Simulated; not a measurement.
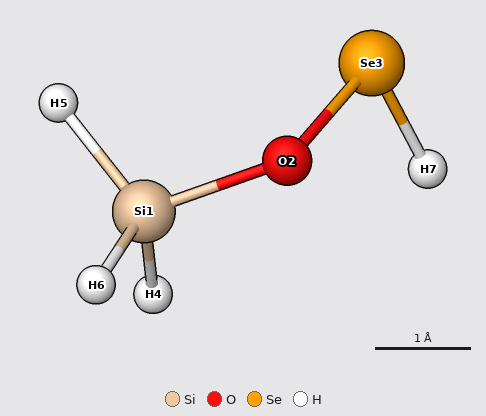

Figure 1. The structure as given in the input (ball-and-stick view, seen at a tilt; atoms are numbered from 1 in the order of the input). Bond lengths as drawn: H–Se 1.48 Å, H–Si 1.48 to 1.49 Å, O–Se 1.80 Å and O–Si 1.66 Å.

# Single-point calculation of SiH4SeO

SiH4SeO, computed with RHF-CCSD(T), frozen core/def2-TZVPP.

The geometry is a minimum found at another level. The geometry comes from this level: PBE0-D4/def2-TZVP.

### Input
```yaml
crystal:
  periodic: [false, false, false]
  atoms:
    - {symbol: Si, position_ang: [-0.745056, 0.482839, -0.158290]}
    - {symbol: O, position_ang: [0.444453, 0.149290, 0.954772]}
    - {symbol: Se, position_ang: [2.006522, -0.479472, 0.318074]}
    - {symbol: H, position_ang: [-1.147517, -0.756385, -0.874257]}
    - {symbol: H, position_ang: [-0.279282, 1.486263, -1.148899]}
    - {symbol: H, position_ang: [-1.880071, 1.016037, 0.633241]}
    - {symbol: H, position_ang: [1.600951, -1.898563, 0.275368]}
basis:
  gaussian: {orbitals: def2-TZVPP}
correlation: {method: ccsd_t}
```

Hardware: 2 threads of Arm Neoverse V2, 95 GiB of memory available, shared host.

Launched with:
```bash
dft run in.yaml --threads 2 --pin off --events-out ev --progress --plain --max-ram 4352MiB
```

### Log
```
Functional definition: HF
  name "HF"
  cite "Fock, Z. Phys. 61, 126 (1930) doi:10.1007/BF01340294"
  parent pbe
  exchange = exact_x
  correlation = 0
1070 factors; integrals over basis functions are off by at most 9.7e-4 eV
mean field evaluation 1: about -75264.5823 eV, gradient 3.2e1 eV
mean field evaluation 2: about -75264.8443 eV, gradient 3.3e1 eV
mean field evaluation 4: about -75267.1975 eV, gradient 3.6e0 eV
mean field evaluation 8: about -75267.2457 eV, gradient 1.5e-1 eV
mean field evaluation 16: about -75265.9407 eV, gradient 2.4e1 eV
mean field -75267.24586543 eV, -2766.0202675828 hartree, gradient 2.8e-6 eV, S^2 0.000000; 0 other end points of the search recorded, 0 dependent functions left out
15 core orbitals not correlated: weight in the atoms' cores, before any rotation towards them, 1.000 or more for the frozen orbitals, at most 0.000 for the correlated occupied ones
reference -75267.24586543 eV, -2766.0202675828 hartree; 15, 15 occupied and 147, 147 virtual orbitals, 1070 factors
second order -17.42411711 eV of doubles, -0.00000000 eV of singles
cycle   1  -17.56815860 eV  change   -1.4e-1 eV  update   1.0e-1
cycle   2  -18.09028008 eV  change   -5.2e-1 eV  update   3.2e-2
cycle   3  -18.20110349 eV  change   -1.1e-1 eV  update   1.6e-2
cycle   4  -18.18730695 eV  change    1.4e-2 eV  update   3.5e-3
cycle   5  -18.18742936 eV  change   -1.2e-4 eV  update   1.6e-3
cycle   6  -18.18798715 eV  change   -5.6e-4 eV  update   5.4e-4
cycle   7  -18.18768732 eV  change    3.0e-4 eV  update   2.9e-4
cycle   8  -18.18773423 eV  change   -4.7e-5 eV  update   1.3e-4
cycle   9  -18.18779087 eV  change   -5.7e-5 eV  update   6.2e-5
cycle  10  -18.18774383 eV  change    4.7e-5 eV  update   2.9e-5
cycle  11  -18.18776675 eV  change   -2.3e-5 eV  update   1.3e-5
```

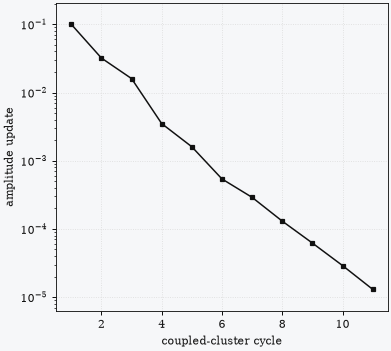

Figure 2. Convergence of the coupled-cluster equations: amplitude update against the coupled-cluster cycle. The residual falls at every step.

```
perturbative correction -0.65710323 eV, -0.0241480983 hartree
Total energy: -75286.09073541 eV, -2766.7128037812 hartree
```

### Summary

```json
{"quantity": "outcome", "value": "converged"}
{"quantity": "total energy", "value": "−75286.0907 eV"}
{"quantity": "mean-field energy", "value": "−75267.2459 eV"}
{"quantity": "CCSD correlation", "value": "−18.1878 eV"}
{"quantity": "(T) correction", "value": "−0.6571 eV"}
{"quantity": "T1 diagnostic", "value": "0.011"}
{"quantity": "SCF solution under orbital rotations", "value": "stable"}
{"quantity": "wall time", "value": "68 s (CPU time 2.2 min)"}
{"quantity": "peak memory", "value": "1.6 GiB"}
```
